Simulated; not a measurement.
# Where Zr_La puts its levels in the gap of LaOF (P4/nmm), part 2 of 2

Charge states of Zr_La in LaOF (P4/nmm), set against the band edges. Model: a cell of 24 host atoms with 1 La taken out and 1 Zr put in.

Place-levels on r2SCAN runs: charge-transition levels and formation energies with image-charge correction and potential alignment at the atomic sites; PAW set soft_1.

So far. Step 7 (place-levels, r2SCAN, cutoff 460): Under r2SCAN the gap is 5.06 eV, (+1/0) 4.27 eV; the stage before (r2SCAN) gave a gap of 5.06 eV and levels within 0.00 eV of these.

## Step 8: place-levels, r2SCAN, cutoff 600

File qp1.s3/input.yaml:

```yaml
crystal:
  checkpoint: "../qp1.relax.run"
  host: checkpoint
total_charge: 1
basis:
  ecutwfc: 600
  xc_grid: 2
hamiltonian:
  xc: r2scan
  pseudopotentials: { kind: paw, paw: { folder: soft_1 } }
kpoints:
  mp_grid: { grid: [2, 2, 2], shift: [0.5, 0.5, 0.5] }
scf:
  occupations: { method: fermi_dirac, width: 0.01 }
  max_iter: 80
output:
  forces: true
  eigenvalues: true
  charged_corrections:
    epsilon: [3.78, 3.78, 3.33]
    static_epsilon: [17.96, 17.96, 12.95]
    defect_position: [0.357786, 0.607786, 0.25]
checkpoint:
  write: "../qp1.s3.run"
  compress: false
  write_wavefunctions: false
  write_every: 100000
```

Elapsed: 17 s, on 8 threads of AMD EPYC 7B13 (Zen 3), shared host; peak memory 2.2 GiB; 2.1 min of CPU time.

File levels.s3.yaml:

```yaml
host:
  run: host.s3.run
  levels_from: { run: edges.s3.run }
states: [q0_M1.s3.run, qp1.s3.run]
geometry_from:
  q0_M1.s3.run: q0_M1.relax.run
  qp1.s3.run: qp1.relax.run
  host.s3.run: host.relax.run
```

The run is started by

```sh
dft place-levels levels.s3.yaml -- --threads 8 --pin off --max-ram 15073MiB
```

Numbers of over 12 decimals in the logs are rounded to 6 here.

The program printed:

```text
(+1/0) 4.263 eV above the valence edge, 0.792 eV under the conduction edge
[...]
[... the lines on each state left out ...]
```

The job ended after 0.18 s (8 threads).

Under r2SCAN the gap is 5.06 eV, (+1/0) 4.26 eV; the stage before (r2SCAN) gave a gap of 5.06 eV and levels within 0.00 eV of these.

## Step 9: place-levels, r2SCAN, cutoff 700

qp1.s4/input.yaml, as its differences from qp1.s3/input.yaml of step 8:

```diff
@@ -5,3 +5,3 @@
 basis:
-  ecutwfc: 600
+  ecutwfc: 700
   xc_grid: 2
@@ -23,3 +23,3 @@
 checkpoint:
-  write: "../qp1.s3.run"
+  write: "../qp1.s4.run"
   compress: false
```

The job ended after 20 s (8 threads; peak memory 2.5 GiB; 2.6 min of CPU time).

File levels.s4.yaml:

```yaml
host:
  run: host.s4.run
  levels_from: { run: edges.s4.run }
states: [q0_M1.s4.run, qp1.s4.run]
geometry_from:
  q0_M1.s4.run: q0_M1.relax.run
  qp1.s4.run: qp1.relax.run
  host.s4.run: host.relax.run
```

The run is started by

```sh
dft place-levels levels.s4.yaml -- --threads 8 --pin off --max-ram 15073MiB
```

The program printed:

```text
(+1/0) 4.264 eV above the valence edge, 0.791 eV under the conduction edge
[...]
[... the lines on each state left out ...]
```

Elapsed: 0.14 s, on 8 threads.

Under r2SCAN the gap is 5.06 eV, (+1/0) 4.26 eV; the stage before (r2SCAN) gave a gap of 5.06 eV and levels within 0.00 eV of these.

## Step 10: Levels against the band edges, r2SCAN, cutoff 800

qp1.s5/input.yaml, as its differences from qp1.s4/input.yaml of step 9:

```diff
@@ -5,3 +5,3 @@
 basis:
-  ecutwfc: 700
+  ecutwfc: 800
   xc_grid: 2
@@ -23,3 +23,3 @@
 checkpoint:
-  write: "../qp1.s4.run"
+  write: "../qp1.s5.run"
   compress: false
```

It took 25 s on 8 threads; peak memory 3 GiB; 3.1 min of CPU time.

File levels.s5.yaml:

```yaml
host:
  run: host.s5.run
  levels_from: { run: edges.s5.run }
states: [q0_M1.s5.run, qp1.s5.run]
geometry_from:
  q0_M1.s5.run: q0_M1.relax.run
  qp1.s5.run: qp1.relax.run
  host.s5.run: host.relax.run
```

The run is started by

```sh
dft place-levels levels.s5.yaml -- --threads 8 --pin off --max-ram 15073MiB
```

The program printed:

```text
(+1/0) 4.264 eV above the valence edge, 0.791 eV under the conduction edge
[...]
[... the lines on each state left out ...]
```

Run time: 0.17 s. Hardware: 8 threads.

Under r2SCAN the gap is 5.06 eV, (+1/0) 4.26 eV; the stage before (r2SCAN) gave a gap of 5.06 eV and levels within 0.00 eV of these.

## Step 11: The ladder

Levels between neighbouring charges, in eV above each run's own valence top:

|  | gap (eV) | (+1/0) | CPU time a state at this stage (restarts are quicker than cold starts) |
| --- | --- | --- | --- |
| r2SCAN, 2×2×2 shifted mesh | 5.06 | 4.27 | 2.1 min |
| cutoff 300 eV | 5.04 | 4.26 | 80 s |
| cutoff 380 eV | 5.06 | 4.27 | 1.7 min |
| cutoff 460 eV | 5.06 | 4.27 | 2.3 min |
| cutoff 600 eV | 5.06 | 4.26 | 3.4 min |
| cutoff 700 eV | 5.06 | 4.26 | 4.1 min |
| cutoff 800 eV | 5.06 | 4.26 | 4.9 min |

Cost of the single points in the series (mean over the states), on AMD EPYC 7B13 (Zen 3), shared host:

| setting | threads | wall time | peak memory (GiB) | SCF cycles | plane waves |
| --- | --- | --- | --- | --- | --- |
| cutoff 300 eV | 8 | 11 s | 1.6 | 15 | 4605 |
| cutoff 380 eV | 8 | 14 s | 2.1 | 15 | 6487 |
| cutoff 460 eV | 8 | 18 s | 2.7 | 15 | 8673 |
| cutoff 600 eV | 8 | 28 s | 3.6 | 15 | 12947 |
| cutoff 700 eV | 8 | 33 s | 4.2 | 15 | 16353 |
| cutoff 800 eV | 8 | 39 s | 5.1 | 15 | 19883 |

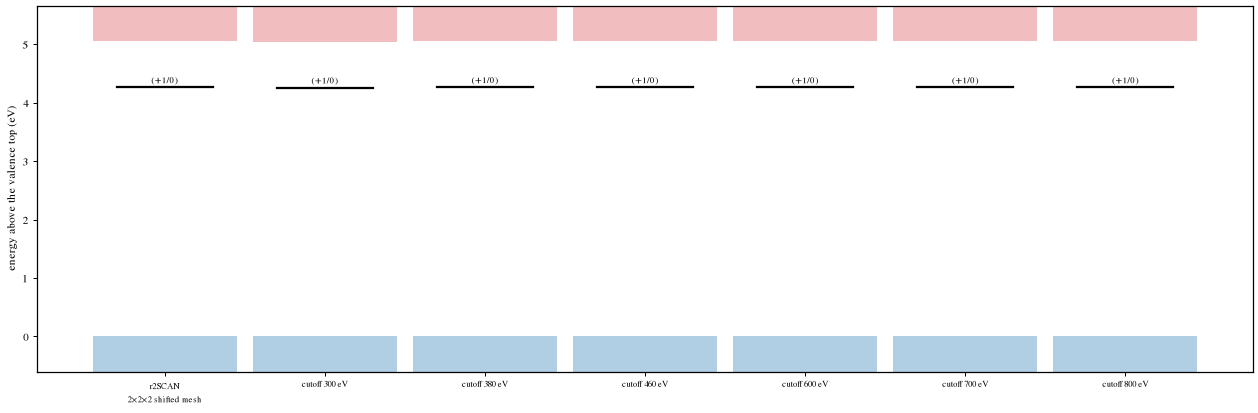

Levels between stable charges at each rung, each against its own band edges (shaded).

## Step 12: Outcome

```yaml
gap_of_the_host: 5.06 eV (r2SCAN)
level_plus_1_over_0: 4.27 eV above the valence top
lowest_of_the_charges_placed_just_above_the_valence_top_0p02_ev: +1
lowest_of_the_charges_placed_just_below_the_conduction_bottom_0p02_ev: 0
lowest_formation_energy_at_mid_gap_of_the_charges_run_elemental_references: 0.85 eV
```

In words: Of the charges placed (0 and +1), the lowest changes at 4.27 eV (+1/0) above the valence top, in a gap of 5.06 eV. Charges above +1 and below 0 were not placed, so these runs say nothing of levels that involve them. States placed: +1 at 0 μB; 0 at 1 μB. Other spin states or structures, where not listed, weren't placed. Against the last setting (cutoff 800 eV) the levels differ by up to 0.00 eV at cutoff 300 eV, 0.00 eV at cutoff 380 eV, 0.00 eV at cutoff 460 eV, 0.00 eV at cutoff 600 eV, 0.00 eV at cutoff 700 eV; coarse members of the series are not the defect's levels. Zr is taken at its element; compounds, which aren't counted here, bound the chemical potentials and would shift these formation energies. Going from one point at (¼, ¼, ¼) to a 2×2×2 shifted mesh moves the levels that carry no band-filling term by up to 0.12 eV and formation energies against the elements by up to 0.24 eV. The program doubts the alignment of potentials for at least one state, a sign that the cell is small. What this leaves open: the images are only 8.2 Å apart; r2SCAN makes the gap too small and tends to spread out bound carriers; where a gas molecule sets a chemical potential or the host's formation energy, its binding is uncorrected; spin–orbit coupling, which can matter with heavy atoms, is left out; force components of up to 0.31 eV/Å remain in a run at the final settings.

[Logs are printed without paths, hosts, clocks, repeated set-up lines and the standing remarks that a program may print on its own settings, such as how far it seeks lower states.]

[Hosts, paths, dates, database ids (printed as entryN), source tags and the programs' standing remarks are cut or masked in the printed files.]

[Where a table of states has a column of steps, it counts the stored structures, which are thinned; the runs took as many ionic steps or more.]

[A defect's name tells the site on which it was built; relaxed atoms can leave that site.]

[For some hosts the program warned that the k-mesh of the response run may be too coarse for force constants and the static dielectric constant; such warnings are not shown here.]
